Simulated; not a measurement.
## AlAs (F-43m): G0W0 levels on several kinds of atomic data

Aim: G0W0 levels of AlAs (F-43m) at Γ with PAW set soft_1, hard PAW, norm-conserving and all-electron data.

Calculated with an electronic-structure code; G0W0 on PBE, plane waves, several kinds of atomic data.

## (1) The starting structure

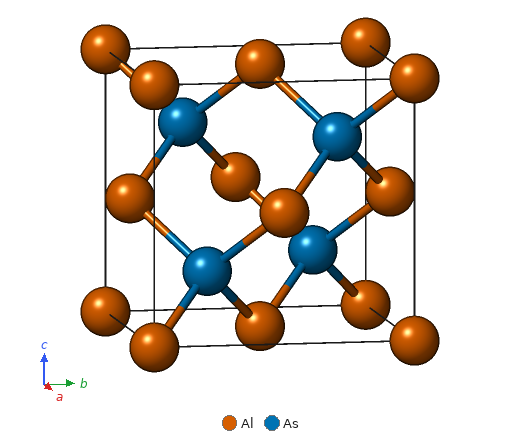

Start, viewed slightly off an axis; aluminium orange, arsenic blue. This picture shows the conventional cell, with its axes. Bonds to atoms that aren't drawn are left out. Some periodic images of atoms are drawn too.

The cell and positions come from the Crystallography Open Database and are kept as given unless a step says otherwise.

## (2) PAW set soft_1 data

Now the one-shot GW correction: screening in the RPA, then the self-energy of the levels asked for. This step takes PAW set soft_1 files.

This step: G0W0 on PBE, plane waves, PAW; PAW set soft_1.

input.yaml

```yaml
crystal:
  lattice:
    - [0.0, 2.8304, 2.8304]
    - [2.8304, 0.0, 2.8304]
    - [2.8304, 2.8304, 0.0]
  atoms:
    - { symbol: Al, position: [0.0, 0.0, 0.0] }
    - { symbol: As, position: [0.25, 0.25, 0.25] }
kpoints:
  mp_grid: { grid: [4, 4, 4] }
hamiltonian:
  xc: pbe
  pseudopotentials: { kind: paw, paw: { folder: soft_1 } }
scf:
  occupations: { method: fixed }
gw:
  n_empty_bands: 189
  ecut_chi: 150.0
  qp_bands: [v6, c3]
  qp_kpoints: [[0, 0, 0]]
  screening: { model: contour_deformation }
```

On the command line:

```
$ dft run input.yaml --threads 3 --pin off --max-ram 92160MiB --backend cuda --events-out ev --progress --plain --runs-dir out --devices 1 --max-vram 13GiB
```

Numbers of over 12 decimals in the logs are rounded to 6 here.

What it wrote:

```text
GPUs: using 1 of 1 available (devices: 1).
Engine: dft, x86_64-unknown-linux-gnu
Pseudopotentials: kind: paw
Pseudopotential: Al, paw, valence charge 3, recommended cutoff 420 eV (normal), soft_1/Al.paw
Pseudopotential: As, paw, valence charge 15, recommended cutoff 420 eV (normal), soft_1/As.paw
Functional definition: PBE
  parameter kappa = 0.804
  parameter beta = 0.066725
  exchange = pbe_x(kappa = kappa, mu = beta*pi^2/3)
  correlation = pbe_c(beta = beta)
device memory: the entry about to start is reckoned to put 0.8 GiB on a device that reports 54.2 GiB free (of which the cap on the GPU budget leaves the run 13.0 GiB)
GPU FFT provider: cuFFT
GPU libraries: cuBLAS 13.8.2, cuFFT 12.4.0, cuSOLVER 12.3.4
Crystal: 2 atoms, lattice volume = 45.350 Å³
Basis set: ecut = 420 eV, 893 PW (Γ)
Bands: 13, of which v1, the nominal top of the filled ones, is band 9 counted from 1 (8 counted from 0)
Symmetry: 24 space group operations
Space group: F-43m (ITA 216), of the structure as read, at distance tolerance 3.6e-5 Å
k-points: 8 of 64 (time reversal used)
Non-local potential: Al, projectors of the file, l = 0: 2, l = 1: 2, l = 2: 1
Non-local potential: As, projectors of the file, l = 0: 2, l = 1: 2, l = 2: 3, l = 3: 1
PAW form: soft (Blöchl's): semilocal exchange-correlation on the pseudo side does not see the compensation charge
PAW one-centre angular grid: Al, 110 points (default); XC on 64 Gauss nodes
PAW one-centre angular grid: As, 590 points (default); XC on 64 Gauss nodes
Initial density: superposition of atomic densities (chi_scale 0.1, normalization cell, long waves kept (reshape's long-wave potential 0.00 eV rms))
Initial wavefunctions: pseudopotential atomic-orbital guess
GPU buffer pool allocated for 19683 grid points (all kernels)
GPU transforms: local potential and band sums: pruned to the plane-wave sphere, on 25×27×27
Functional: x = pbe(κ = 0.804, μ = 0.219515), c = pbe(β = 0.066725)
SCF iter   1: F=—  HF=-5394.641825 eV  |F-HF|=—  |Δ(HF+E_count)|=         —  Δρ=3.79e-2  dr2=7.48e-1  ethr=3.10e-3  ⟨swp⟩=4.4  Hψ=530  notcnv=0  defer=12
preconditioner: auto → none  [insulator: Δε(μ)=1.808 eV  Ē_g=10.031 eV  n_scr=14 (ndim 8)  ℏωp=15.6 eV  f_vac=0.000  ε∞_Penn≈3.4]
SCF iter   2: F=—  HF=-5394.506983 eV  |F-HF|=—  |Δ(HF+E_count)|=   1.35e-1  Δρ=1.74e-2  dr2=1.03e-1  ethr=3.10e-3  ⟨swp⟩=2.1  Hψ=198  notcnv=0  defer=9
SCF iter   3: F=—  HF=-5394.497754 eV  |F-HF|=—  |Δ(HF+E_count)|=   9.23e-3  Δρ=4.40e-3  dr2=9.99e-3  ethr=5.72e-4  ⟨swp⟩=3.0  Hψ=198  notcnv=0  defer=10
SCF iter   4: F=—  HF=-5394.495044 eV  |F-HF|=—  |Δ(HF+E_count)|=   2.71e-3  Δρ=8.69e-4  dr2=1.81e-4  ethr=5.55e-5  ⟨swp⟩=2.1  Hψ=197  notcnv=0  defer=12
SCF iter   5: F=—  HF=-5394.495109 eV  |F-HF|=—  |Δ(HF+E_count)|=   6.53e-5  Δρ=2.09e-4  dr2=8.05e-6  ethr=1.01e-6  ⟨swp⟩=2.1  Hψ=149  notcnv=0  defer=12
SCF iter   6: F=—  HF=-5394.495118 eV  |F-HF|=—  |Δ(HF+E_count)|=   8.20e-6  Δρ=2.47e-5  dr2=1.45e-7  ethr=4.47e-8  ⟨swp⟩=2.4  Hψ=139  notcnv=0
SCF iter   7: F=-5394.495118 eV  HF=-5394.495118 eV  |F-HF|=1.27e-9  |Δ(HF+E_count)|=   2.49e-7  Δρ=1.66e-6  dr2=1.59e-9  ethr=5.56e-10  ⟨swp⟩=4.6  Hψ=473  notcnv=0
SCF 1 converged in 7 iterations: F = -5394.495118 eV  dr2 = 1.59e-9
[...]
device memory: the entry about to start is reckoned to put 1.3 GiB on a device that reports 54.1 GiB free (of which the cap on the GPU budget leaves the run 13.0 GiB)
NSCF: frozen V_eff on 8 k-points
[...]
device memory: the entry about to start is reckoned to put 3.2 GiB on a device that reports 54.1 GiB free (of which the cap on the GPU budget leaves the run 13.0 GiB)
NSCF: frozen V_eff on 8 k-points
G₀W₀ screening: q 1/8
[... further progress lines ...]
device memory: the entry about to start is reckoned to put 0.3 GiB on a device that reports 51.6 GiB free (of which the cap on the GPU budget leaves the run 13.0 GiB)
NSCF: frozen V_eff on 1 k-points
SCF converged after 7 iterations
Free energy (F): -5394.495118 eV
Harris-Foulkes:  -5394.495118 eV  (|F-HF|=1.27e-9)
Internal energy: -5394.495118 eV  (E = F + TS)
E sigma→0 (E₀):  -5394.495118 eV
Fermi energy:    6.149239 eV
--- Per-component energies (eV) ---
  E_band       = -269.766498
  E_kinetic    = 121.427768
  E_local      = -2381.198631  (includes V_loc(G=0)·N_el)
  E_nonlocal   = -383.223455
  E_hartree    = 1296.310002
  E_xc         = -108.461595
  E_vxc        = -103.407073  (∫ρ·V_xc dr)
  E_paw        = -2483.013144  (= ΣΔE_a)
  E_vpaw       = -115.983507  (= ΣTr[D̂ρ^β])
  E_aug_tail   = -0.000005  (compensation charges beyond the density's cutoff)
  E_ewald      = -1456.336059
  E_smearing   = -0.000000  (= −TS)
  E_closure    = 0.000000  (closes the sum)
  Σ components = -5394.495118   (vs F -5394.495118, Δ=0.00e0)
--- Band table (eV; the first three rows and the last of 8) ---
  k-point 0: bands = [... 5 lower, -5.7126, 6.1492, 6.1492, 6.1492, 8.1991, 10.4253, 10.4253, 10.4253]
  k-point 1: bands = [... 5 lower, -5.1349, 2.7612, 5.6700, 5.6700, 8.7571, 11.0479, 11.0479, 12.5997]
  k-point 2: bands = [... 5 lower, -4.2908, 0.5743, 5.3241, 5.3241, 8.2823, 10.8145, 10.8145, 13.8912]
  k-point 7: bands = [... 5 lower, -3.7075, 1.0546, 2.9705, 3.3229, 10.4642, 11.7859, 11.8398, 12.1983]
--- G₀W₀: contour deformation, 7 samples at zero and on the imaginary axis and 6 off it, 64 q-points, 189 empty bands' worth ---
  eigenvalues of the whole cell's RPA ε∞ on this k-mesh (on a slab, of 1 + 4πα/V) = 14.3377, 14.3377, 14.3377; static W/v taken at q = 0 is 0.069746
  bands read: the sum over 198 bands ends inside a degenerate multiplet in 1 slot, whose members it reads at an even weight; the widest, k=2: bands 198 to 199 (counted from 1) at 1/2 each
  `?` marks the rows in doubt; gw_qp.tsv's column doubts and the gw_qp event give each row's grounds
    ik  band        ε_KS         Σx   Σc(E_QP)       V_xc       Z   E_QP_lin       E_QP  E_QP is
     0     4    -28.1688   -67.6461    12.7403   -51.1143  0.6793   -32.4002   -31.9602  root ?
     0     5    -28.1688   -67.6461    12.7403   -51.1143  0.6793   -32.4002   -31.9602  root ?
     0     6     -5.7126   -20.7489     6.3783   -13.7211  0.6461    -6.3875    -6.3621  root
     0     7      6.1492   -15.9820     1.3347   -13.9400  0.7697     5.4357     5.4419  root
     0     8      6.1492   -15.9820     1.3347   -13.9400  0.7697     5.4357     5.4419  root
     0     9      6.1492   -15.9820     1.3347   -13.9400  0.7697     5.4357     5.4419  root
     0    10      8.1991    -9.3900    -4.2008   -13.8754  0.7803     8.4847     8.4838  root
     0    11     10.4253    -6.5894    -4.4444   -11.1964  0.7635    10.5883    10.5879  root
     0    12     10.4253    -6.5894    -4.4444   -11.1964  0.7635    10.5883    10.5879  root
```

Wall time 6 s (1 × NVIDIA H100 80GB HBM3 (shared by 6 runs) with 3 threads of AMD EPYC 7R13 (Zen 3), shared host); peak memory 1.1 GiB.

The column dr2 measures how far the density is from self-consistency, as an energy; F and HF (Harris–Foulkes) agree once it is small.

This step gave:

* bands summed: 198
* RPA ε∞ on this mesh (eigenvalues): 14.34, 14.34, 14.34
* plane waves in the screening matrix: 169
* q-points in the mesh: 64
* least direct G0W0 gap on the computed points: 3.042 eV

## (3) Hard PAW data

This step: G0W0 on PBE, plane waves, PAW.

input.yaml: that of step 2 with these lines changed.

```diff
@@ -12,3 +12,3 @@
   xc: pbe
-  pseudopotentials: { kind: paw, paw: { folder: soft_1 } }
+  pseudopotentials: { kind: paw, source: dft }
 scf:
```

What it wrote:

```text
GPUs: using 1 of 1 available (devices: 1).
[...]
GPU FFT provider: cuFFT
GPU libraries: cuBLAS 13.8.2, cuFFT 12.4.0, cuSOLVER 12.3.4
Crystal: 2 atoms, lattice volume = 45.350 Å³
Basis set: ecut = 900 eV, 2733 PW (Γ)
Bands: 17, of which v1, the nominal top of the filled ones, is band 13 counted from 1 (12 counted from 0)
Symmetry: 24 space group operations
[...]
k-points: 8 of 64 (time reversal used)
[...]
GPU buffer pool allocated for 64000 grid points (all kernels)
[...]
SCF iter   1: F=—  HF=-7288.287397 eV  |F-HF|=—  |Δ(HF+E_count)|=         —  Δρ=4.51e-2  dr2=6.89e-1  ethr=3.10e-3  ⟨swp⟩=5.1  Hψ=632  notcnv=0  defer=8
[...]
SCF iter   7: F=-7288.114542 eV  HF=-7288.114542 eV  |F-HF|=3.08e-9  |Δ(HF+E_count)|=   2.63e-7  Δρ=4.19e-6  dr2=5.42e-9  ethr=3.85e-10  ⟨swp⟩=6.9  Hψ=736  notcnv=0
SCF 1 converged in 7 iterations: F = -7288.114542 eV  dr2 = 5.42e-9
[...]
NSCF: frozen V_eff on 8 k-points
[...]
G₀W₀ screening: q 1/8
[... further progress lines ...]
[...]
SCF converged after 7 iterations
Free energy (F): -7288.114542 eV
[...]
Internal energy: -7288.114542 eV  (E = F + TS)
E sigma→0 (E₀):  -7288.114542 eV
Fermi energy:    7.120916 eV
[...]
--- Band table (eV; the first three rows and the last of 8) ---
  k-point 0: bands = [... 9 lower, -4.7476, 7.1209, 7.1209, 7.1209, 9.1670, 11.3922, 11.3922, 11.3922]
  k-point 1: bands = [... 9 lower, -4.1689, 3.7294, 6.6402, 6.6402, 9.7240, 12.0178, 12.0178, 13.5700]
  k-point 2: bands = [... 9 lower, -3.3233, 1.5407, 6.2935, 6.2935, 9.2496, 11.7863, 11.7863, 14.8647]
  k-point 7: bands = [... 9 lower, -2.7389, 2.0206, 3.9387, 4.2897, 11.4397, 12.7553, 12.8105, 13.1724]
[...]
0     8    -27.2006   -67.6388    12.7193   -51.1095  0.6793   -31.4595   -31.0106  root ?
     0     9    -27.2006   -67.6388    12.7193   -51.1095  0.6793   -31.4595   -31.0106  root ?
     0    10     -4.7476   -20.7753     6.3607   -13.7416  0.6531    -5.4500    -5.4207  root
     0    11      7.1209   -15.9833     1.3143   -13.9492  0.7706     6.3947     6.4011  root
     0    12      7.1209   -15.9833     1.3143   -13.9492  0.7706     6.3947     6.4011  root
     0    13      7.1209   -15.9833     1.3143   -13.9492  0.7706     6.3947     6.4011  root
     0    14      9.1670    -9.3480    -4.2511   -13.8324  0.7814     9.4010     9.4004  root
     0    15     11.3922    -6.6041    -4.4786   -11.2154  0.7649    11.5251    11.5249  root
     0    16     11.3922    -6.6041    -4.4786   -11.2154  0.7649    11.5251    11.5249  root
```

Elapsed: 11 s, on 1 × NVIDIA H100 80GB HBM3 (shared by 6 runs) with 3 threads; peak memory 1.1 GiB.

Numbers from this step:

```
bands summed                                 : 202
RPA ε∞ on this mesh (eigenvalues)            : 14.41, 14.41, 14.41
plane waves in the screening matrix          : 169
q-points in the mesh                         : 64
least direct G0W0 gap on the computed points : 2.999 eV
```

## (4) Norm-conserving data

This step: G0W0 on PBE, plane waves, norm-conserving pseudopotentials.

input.yaml: that of step 3 with these lines changed.

```diff
@@ -12,3 +12,3 @@
   xc: pbe
-  pseudopotentials: { kind: paw, source: dft }
+  pseudopotentials: { kind: nc }
 scf:
```

What it wrote:

```text
GPUs: using 1 of 1 available (devices: 1).
[...]
GPU FFT provider: cuFFT
GPU libraries: cuBLAS 13.8.2, cuFFT 12.4.0, cuSOLVER 12.3.4
Crystal: 2 atoms, lattice volume = 45.350 Å³
Basis set: ecut = 1142.878222 eV, 3943 PW (Γ)
Bands: 13, of which v1, the nominal top of the filled ones, is band 9 counted from 1 (8 counted from 0)
Symmetry: 24 space group operations
[...]
k-points: 8 of 64 (time reversal used)
[...]
0     7      6.5371   -15.9631     1.3311   -13.9393  0.7696     5.8383     5.8443  root
     0     8      6.5371   -15.9631     1.3311   -13.9393  0.7696     5.8383     5.8443  root
     0     9      6.5371   -15.9631     1.3311   -13.9393  0.7696     5.8383     5.8443  root
     0    10      8.5743    -9.3846    -4.1867   -13.8838  0.7803     8.8880     8.8869  root
     0    11     10.8081    -6.6106    -4.4456   -11.2274  0.7635    10.9797    10.9793  root
     0    12     10.8081    -6.6106    -4.4456   -11.2274  0.7635    10.9797    10.9793  root
[key lines of the parts left out:]
SCF converged after 6 iterations
Free energy (F): -3054.360773 eV
Fermi energy:    6.537056 eV
```

Run time: 12 s. Hardware: 1 × NVIDIA H100 80GB HBM3 (shared by 6 runs) with 3 threads; peak memory 1.1 GiB; 11 s of CPU time.

Numbers from this step:

* bands summed: 198
* RPA ε∞ on this mesh (eigenvalues): 14.42, 14.42, 14.42
* plane waves in the screening matrix: 169
* least direct G0W0 gap on the computed points: 3.043 eV

## (5) All-electron data

This step: G0W0 on PBE, plane waves, all-electron datasets made for the crystal.

input.yaml: that of step 4 with these lines changed.

```diff
@@ -12,3 +12,3 @@
   xc: pbe
-  pseudopotentials: { kind: nc }
+  pseudopotentials: { kind: all_electron }
 scf:
```

What it wrote:

```text
GPUs: using 1 of 1 available (devices: 1).
[...]
GPU FFT provider: cuFFT
GPU libraries: cuBLAS 13.8.2, cuFFT 12.4.0, cuSOLVER 12.3.4
Crystal: 2 atoms, lattice volume = 45.350 Å³
Basis set: ecut = 2700 eV, 14331 PW (Γ), exchange–correlation on 144×144×144 points (8 copies of the dense FFT grid, shifted against one another)
Bands: 28, of which v1, the nominal top of the filled ones, is band 23 counted from 1 (22 counted from 0)
[...]
0    21      8.4766   -15.9872     1.3224   -13.9583  0.7708     7.7639     7.7701  root
     0    22      8.4766   -15.9872     1.3224   -13.9583  0.7708     7.7639     7.7701  root
     0    23      8.4766   -15.9872     1.3224   -13.9583  0.7708     7.7639     7.7701  root
     0    24     10.5236    -9.3487    -4.2700   -13.8411  0.7817    10.7465    10.7459  root
     0    25     12.7480    -6.6029    -4.4897   -11.2160  0.7652    12.8716    12.8714  root
     0    26     12.7480    -6.6029    -4.4897   -11.2160  0.7652    12.8716    12.8714  root
[key lines of the parts left out:]
SCF converged after 7 iterations
Free energy (F): -68132.297958 eV
Fermi energy:    8.476647 eV
```

Wall time 22 s (1 × NVIDIA H100 80GB HBM3 (shared by 6 runs) with 3 threads); peak memory 1.9 GiB.

Numbers from this step:

- bands summed: 212
- RPA ε∞ on this mesh (eigenvalues): 14.41, 14.41, 14.41
- plane waves in the screening matrix: 169
- least direct G0W0 gap on the computed points: 2.976 eV

## (6) The levels at Γ

PBE levels at Γ, in eV from the top filled level at Γ, which need not be the valence top:

```
band  PAW set soft_1  hard PAW  norm-conserving  all-electron
  v6         -34.318   -34.322          -34.403       -34.323
  v5         -34.318   -34.322          -34.403       -34.323
  v4         -11.862   -11.869          -11.869       -11.867
  v3           0.000     0.000            0.000         0.000
  v2           0.000     0.000            0.000         0.000
  v1           0.000     0.000            0.000         0.000
  c1           2.050     2.046            2.037         2.047
  c2           4.276     4.271            4.271         4.271
  c3           4.276     4.271            4.271         4.271
```

G0W0 levels at Γ, in eV from the top filled level at Γ, which need not be the valence top:

```
band  PAW set soft_1  hard PAW  norm-conserving  all-electron
  v6         -37.402   -37.412          -37.547       -37.151
  v5         -37.402   -37.412          -37.547       -37.151
  v4         -11.804   -11.822          -11.800       -11.846
  v3           0.000     0.000            0.000         0.000
  v2           0.000     0.000            0.000         0.000
  v1           0.000     0.000            0.000         0.000
  c1           3.042     2.999            3.043         2.976
  c2           5.146     5.124            5.135         5.101
  c3           5.146     5.124            5.135         5.101
```

Times are wall times on 1 × NVIDIA H100 80GB HBM3 (shared by 6 runs) with 3 threads of AMD EPYC 7R13 (Zen 3), shared host, good to a factor of about two.

```
           data  cutoff (eV)  plane waves  electrons  time  host memory (GiB)
 PAW set soft_1          420          893       18.0   6 s                1.1
       hard PAW          900         2733       26.0  11 s                1.1
norm-conserving         1143         3943       18.0  12 s                1.1
   all-electron         2700        14331       46.0  22 s                1.9
```

## (7) What came out

```yaml
paw_set_soft_1: direct gap at Γ 3.04 eV (start 2.05 eV)
hard_paw: direct gap at Γ 3.00 eV (start 2.05 eV)
norm_conserving: direct gap at Γ 3.04 eV (start 2.04 eV)
all_electron: direct gap at Γ 2.98 eV (start 2.05 eV)
settings: 4×4×4 mesh, 189 empty bands, screening to 150 eV
```

In words: Against the all-electron run, the direct G0W0 gap at Γ differs by +0.07 eV (PAW set soft_1), +0.02 eV (hard PAW) and +0.07 eV (norm-conserving), and the starting gap by +0.003, −0.001 and −0.01 eV. The largest difference in any level is −0.40 eV, for v6 on norm-conserving data. All runs share mesh, empty bands and screening cutoff, which are modest; harder data converge more slowly in bands, so part of the differences is basis error. The many-body steps are scalar-relativistic: spin-orbit coupling is not in them.

[Paths, hosts, dates, memory and timing lines, banners, echoed tables and standing remarks are left out of the program output.]

[Logs are printed without paths, hosts, clocks, repeated set-up lines and the standing remarks that a program may print on its own settings, such as how far it seeks lower states.]

[Runs of the session that timed out or met a known fault of the program may be left out.]

[Cells called generated may have been cut or substituted from an entry of the Crystallography Open Database or the Materials Project.]

[Hosts, paths, dates, database ids (printed as entryN), source tags and the programs' standing remarks are cut or masked in the printed files.]
